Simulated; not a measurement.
# V_S in ZnS (F-43m), charge 0, part 2 of 2

Aim: the structure, spin and electronic states of V_S in ZnS (F-43m) with charge 0. The model is a cell of 36 host atoms with 1 S taken out.

Plane-wave PAW DFT, r2SCAN; relaxation and single points of a defect supercell.

So far: Set-up; Geometry, r2SCAN.

## 2. Geometry, r2SCAN (continued)

Level of this step: plane-wave PAW DFT, r2SCAN; relaxation of all atoms of a defect supercell; PAW set soft_1.

Relaxation path:

```csv
step,energy less that of the first step (eV),largest force component (eV/Å)
1,0.0000,0.6973
2,-0.5064,0.3754
3,-0.6593,0.1240
4,-0.6711,0.0730
5,-0.6824,0.0931
6,-0.7073,0.2072
7,-0.7446,0.2225
8,-0.7717,0.1072
9,-0.7819,0.0505
10,-0.7840,0.0141
11,-0.7840,0.0141
```

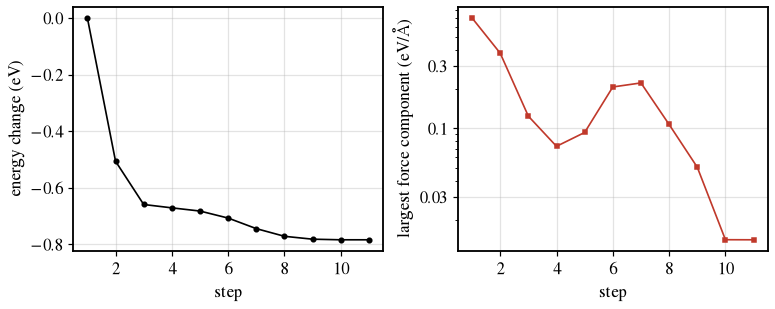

Energy and largest force along the relaxation.

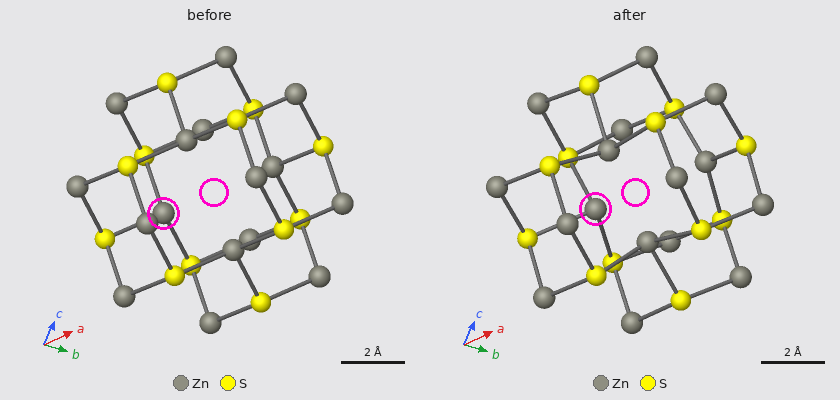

Before and after: the atoms that start within 5 Å of the centre. Zn16, which moves most, is ringed if it is among them. A ring with no atom in it marks the empty centre.

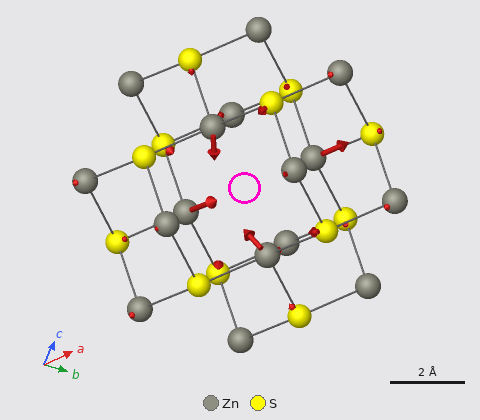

Displacements in the relaxation from the typed sites near the centre, exaggerated, the mean shift taken out; the longest in the cell stands for 0.63 Å. A ring marks the centre wherever it is empty.

The atoms that moved most (Å, from the sites as typed, ahead of the random displacement, the mean shift of all atoms taken out):

```csv
atom,dx,dy,dz,length
Zn16,-0.468,0.291,0.296,0.626
Zn34,0.252,0.260,0.260,0.446
Zn32,0.212,0.131,-0.330,0.413
Zn28,0.202,-0.318,0.126,0.398
S25,0.084,-0.071,-0.128,0.168
S21,0.080,-0.123,-0.068,0.162
S29,-0.120,-0.021,0.100,0.158
S33,-0.119,0.098,-0.021,0.156
```

Final coordinates:

```xyz
35
Lattice="0.0000 5.3903 5.3903 8.0855 0.0000 8.0855 8.0855 8.0855 0.0000" Properties=species:S:1:pos:R:3 pbc="T T T"
Zn   -0.0040    0.0007    0.0104
S     4.0438    4.0007    4.0111
Zn    2.7011    2.6978    0.0002
S     6.7448    6.7353    4.0592
Zn    5.4368    5.3114   -0.0324
S     9.4144    9.3571    4.0918
Zn    2.7020   -0.0113    2.7091
S     6.7459    4.0497    6.7454
Zn    5.4202    2.6575    2.6703
Zn    8.0427    5.3612    2.6578
S    12.1860    9.4370    6.7130
Zn    5.4390   -0.0417    5.3197
S     9.4136    4.0838    9.3647
Zn    8.0408    2.6458    5.3704
S    12.1848    6.7030    9.4471
Zn   10.3178    5.6786    5.6929
S    14.8147    9.4396    9.4497
Zn    0.0344    2.6891    2.6963
S     4.0320    6.7105    6.7214
Zn    2.6762    5.3686    2.6872
S     6.8229    9.3066    6.6770
Zn    5.3588    8.1526    2.7670
S     9.4297   12.1122    6.7376
Zn    2.6771    2.6769    5.3799
S     6.8269    6.6640    9.3120
Zn    5.3798    5.3595    5.3711
S     9.4060    9.4598    9.4705
Zn    8.2932    7.7640    5.5233
S    12.0133   12.1039    9.5402
Zn    5.3589    2.7578    8.1633
S     9.4296    6.7272   12.1222
Zn    8.3026    5.5181    7.7623
S    12.0142    9.5282   12.1142
Zn   11.0377    8.3429    8.3524
S    14.8407   12.1159   12.1259
```

The largest force component ends at 0.0141 eV/Å, within the tolerance of 0.02 eV/Å. The energy fell by 0.78 eV, counted from the randomly displaced start.

The atoms nearest to the centre after the run:

```csv
atom,distance (Å)
Zn16,1.731
Zn32,1.953
Zn28,1.956
Zn34,2.785
S29,3.655
S21,3.663
S33,3.664
S25,3.664
S6,3.723
```

## 3. Single point

The relaxed structure is kept and the sampling changed to a 2×2×2 shifted mesh. This run also reports how far each state near the gap is spread.

The sampling is now a 2×2×2 shifted mesh.

q0.point/input.yaml

```yaml
crystal:
  checkpoint: "../q0.relax.run"
  host: checkpoint
basis:
  ecutwfc: 500
  xc_grid: 2
hamiltonian:
  xc: r2scan
  pseudopotentials: { kind: paw, paw: { folder: soft_1 } }
kpoints:
  mp_grid: { grid: [2, 2, 2], shift: [0.5, 0.5, 0.5] }
scf:
  occupations: { method: fermi_dirac, width: 0.01 }
  max_iter: 60
output:
  forces: true
  eigenvalues: true
  charged_corrections:
    epsilon: 6.09
    static_epsilon: 9.21
    defect_position: [0.375, 0.583333, 0.583333]
  eigenstates: { localisation: true }
  populations: true
  band_densities: [{ bands: [v1, v1] }, { bands: [c1, c1] }]
  write_density: true
  write_potential: true
  volumetric_format: npy
  elf: true
checkpoint:
  read: "../q0.relax.run"
  write: "../q0.point.run"
  compress: false
  write_wavefunctions: false
  write_every: 100000
```

The run is started by

```sh
$ dft run input.yaml --threads 4 --pin off --max-ram 7536MiB --backend cpu --events-out ev --progress --plain --runs-dir out
```

Numbers of over 12 decimals in the logs are rounded to 6 here.

The log of the run:

```text
[...]
crystal.checkpoint: the structure is that of <dir>, a `relax` run, at its step 11: its result, under r2scan at a charge of 0 e; 35 atoms read, 0 with a starting moment; crystal.structure_sha256 for this input is
[...]
Crystal: 35 atoms, lattice volume = 704.785 Å³
Basis set: ecut = 500 eV, 17901 PW (Γ), exchange–correlation on 120×180×180 points (8 copies of the dense FFT grid, shifted against one another)
Bands: 194, of which v1, the nominal top of the filled ones, is band 159 counted from 1 (158 counted from 0)
Symmetry: 1 space group operations
[...]
k-points: 4 of 8 (time reversal used)
[...]
SCF iter   7: F=-75292.370883 eV  HF=-75292.370883 eV  |F-HF|=6.32e-8  |Δ(HF+E_count)|=   3.03e-7  Δρ=3.62e-6  dr2=7.78e-8  dr2_τ=2.30e-9  ethr=3.14e-11  ⟨swp⟩=16.2  Hψ=8198  notcnv=0
SCF 1 converged in 7 iterations: F = -75292.370883 eV  dr2 = 7.78e-8
[...]
SCF converged after 7 iterations
Free energy (F): -75292.370883 eV
[...]
Internal energy: -75292.370883 eV  (E = F + TS)
E sigma→0 (E₀):  -75292.370883 eV
Fermi energy:    6.658314 eV
[...]
--- Forces (eV/Å), atoms counted from 1 ---
  atom   1  Zn     0.00251727    -0.01206253    -0.00934187
  atom   2  S      0.02347592     0.00378229     0.00456990
  [... 3 atoms left out ...]
  atom   6  S      0.04536787     0.01523115     0.01001091
  [... 6 atoms left out ...]
  atom  13  S      0.05086049     0.00381356     0.01922498
  [... 2 atoms left out ...]
  atom  16  Zn     0.02538000     0.01195317     0.00790936
  [... 4 atoms left out ...]
  atom  21  S     -0.02076439     0.06030651     0.07019571
  [... 3 atoms left out ...]
  atom  25  S     -0.02912816     0.07486267     0.07270546
  [... 2 atoms left out ...]
  atom  28  Zn     0.01947099    -0.03322658     0.06273107
  atom  29  S     -0.00687371    -0.04186868     0.00456248
  [... 2 atoms left out ...]
  atom  32  Zn     0.01845088     0.06469177    -0.03337184
  atom  33  S     -0.00934479     0.00256911    -0.03766331
  atom  34  Zn     0.03324947     0.01654770     0.01810176
  [... 1 atom left out ...]
  max |Σ_I F_I| component: 5.24e-4 eV/Å
--- Band table (eV) ---
[...]
[... further k-points left out ...]
--- Löwdin populations: 35 sites ---
  site symbol       q [e]
     0     Zn     10.6769
     1      S      7.1300
  [... 3 atoms left out ...]
     5      S      7.1350
  [... 6 atoms left out ...]
    12      S      7.1352
  [... 2 atoms left out ...]
    15     Zn     11.0531
  [... 4 atoms left out ...]
    20      S      7.1299
  [... 3 atoms left out ...]
    24      S      7.1297
  [... 2 atoms left out ...]
    27     Zn     10.9159
    28      S      7.1369
  [... 2 atoms left out ...]
    31     Zn     10.9226
    32      S      7.1372
    33     Zn     10.7290
  [... 1 atom left out ...]
  spilling = 0.011210 (of n_electrons = 318.000000)
--- Band densities, each state counted as filled ---
  window                                       electrons  max residual (eV)  cut levels
  bands: [v1, v1]                               2.000000             3.4e-9           0
  bands: [c1, c1]                               2.000000             1.8e-4           0
```

Wall time 72 s (4 threads of Arm Neoverse V1, shared host); peak memory 3.4 GiB.

Under r2SCAN at a 2×2×2 shifted mesh the largest force component on this structure is 0.14 eV/Å, so it isn't at rest in these settings.

From eigenstates.tsv, first k-point; energies on the run's zero. The participation number counts the atoms that a state is spread over, of 35; bands count from 0.

```csv
spin,band,energy (eV),occupation,participation,largest share on,share
both,153,4.535,2.00,21.1,S19,0.10
both,154,4.632,2.00,21.6,S13,0.09
both,155,4.710,2.00,22.5,S25,0.08
both,156,4.999,2.00,25.8,S13,0.07
both,157,5.060,2.00,18.8,Zn16,0.13
both,158,5.149,2.00,23.0,S31,0.08
both,159,8.441,0.00,14.4,Zn16,0.14
both,160,8.617,0.00,8.1,Zn32,0.22
both,161,8.862,0.00,14.6,Zn34,0.15
both,162,8.965,0.00,23.3,Zn34,0.13
both,163,9.558,0.00,29.4,Zn34,0.07
```

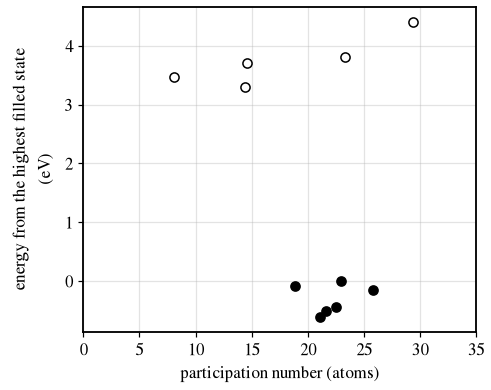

States next to the filling edge at the first k-point: energy against spread. Filled marks are occupied, open marks empty.

Under r2SCAN at the first k-point of a 2×2×2 shifted mesh, the highest filled state is spread over 23 of 35 atoms, and the lowest empty one, 3.29 eV above it, is spread over 14 of 35 atoms.

Löwdin populations of the atoms near the centre, and their excess over far atoms of the same element, which can also hold differences between inequivalent host sites (the log counts sites from 0):

```csv
atom,distance from the centre (Å),electrons,excess
Zn16,1.73,11.053,0.372
Zn32,1.95,10.923,0.242
Zn28,1.96,10.916,0.235
Zn34,2.79,10.729,0.048
S29,3.65,7.137,0.004
S21,3.66,7.130,-0.003
S33,3.66,7.137,0.004
S25,3.66,7.130,-0.004
```

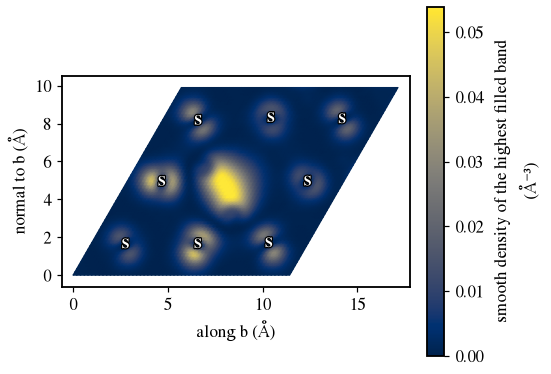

Smooth density of the highest filled band in the bc plane at fractional x = 0.375, through the centre, with atoms of S within 0.45 Å of it.

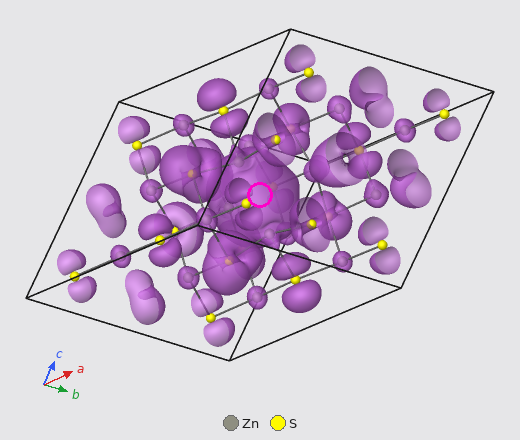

Surface of smooth density of the highest filled band = 0.0052 Å⁻³, which holds about 70 % of the integral of its size. A ring marks the centre wherever it is empty.

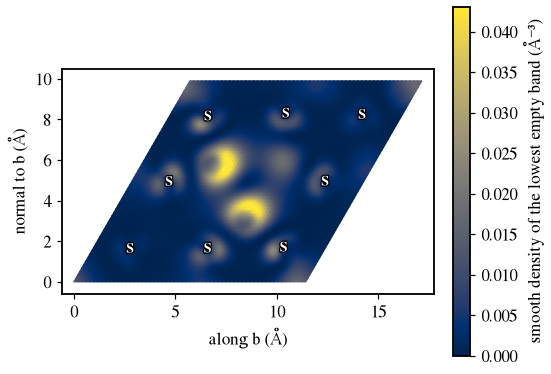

Smooth density of the lowest empty band in the bc plane at fractional x = 0.375, through the centre, with atoms of S within 0.45 Å of it.

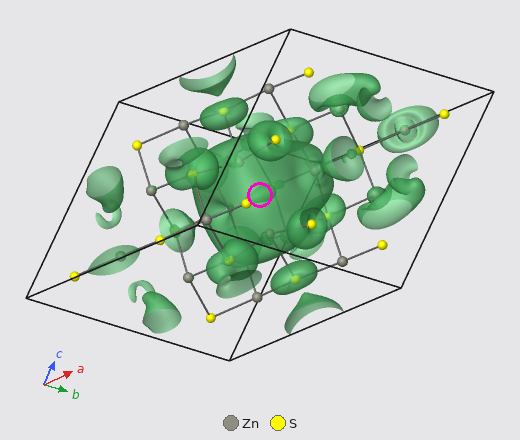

Surface of smooth density of the lowest empty band = 0.0047 Å⁻³, which holds about 70 % of the integral of its size. A ring marks the centre wherever it is empty.

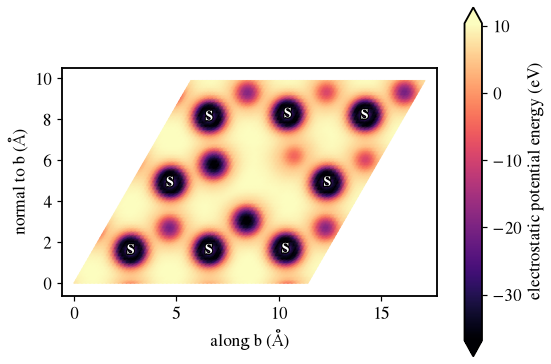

Electrostatic potential energy in the bc plane at fractional x = 0.375, through the centre, with atoms of S within 0.45 Å of it. With pseudopotentials it is smooth inside the atoms' cores, unlike the true potential.

From the caveats of place-levels on the r2SCAN run of this state at a 2×2×2 shifted mesh, each cut to its opening words:

- charge 0: its displacements don't fall off away from the defect: farther atoms stand 0.073 Å off the host's places

## 4. Summary of results

| Quantity | Value |
| --- | --- |
| charge | 0 |
| total moment | none, the run has no spin polarisation |
| energy gained in the first finished relaxation of this state as set up | 0.78 eV, from the randomly displaced start |
| largest displacement from the ideal sites | 0.63 Å |
| atoms nearest to the centre | Zn 1.73, Zn 1.95, Zn 1.96, Zn 2.79, S 3.65, S 3.66, S 3.66, S 3.66 Å |
| highest filled state at the first k-point | spread over 23 of 35 atoms |
| lowest empty state at the first k-point | 3.29 eV above it, spread over 14 of 35 atoms |

At charge 0 the cell relaxes by 0.78 eV from its start (a figure that depends in part on that start) in its first finished relaxation; after the last one (r2SCAN) atoms stand up to 0.63 Å from the ideal sites; at the first k-point the highest filled state is spread over 23 of 35 atoms and the lowest empty one lies 3.29 eV above it. place-levels (r2SCAN) holds charge 0 at 0 μB, and puts (+1/0) at 0.86 eV (no change of the lowest state) and (0/−1) at 2.54 eV above the valence top, with a gap of 2.70 eV. The energy fell by 0.784 eV from the randomly displaced start; against the sites as typed, Zn16 ends farthest off, by 0.63 Å, once the mean shift is taken out. What this leaves open: the images are only 7.6 Å apart; r2SCAN makes the gap too small and tends to spread out bound carriers; force components of up to 0.14 eV/Å remain in a run at the final settings.

[Logs are printed without paths, hosts, clocks, repeated set-up lines and the standing remarks that a program may print on its own settings, such as how far it seeks lower states.]

[Hosts, paths, dates, database ids (printed as entryN), source tags and the programs' standing remarks are cut or masked in the printed files.]

[A defect's name tells the site on which it was built; relaxed atoms can leave that site.]

[For some hosts the program warned that the k-mesh of the response run may be too coarse for force constants and the static dielectric constant; such warnings are not shown here.]
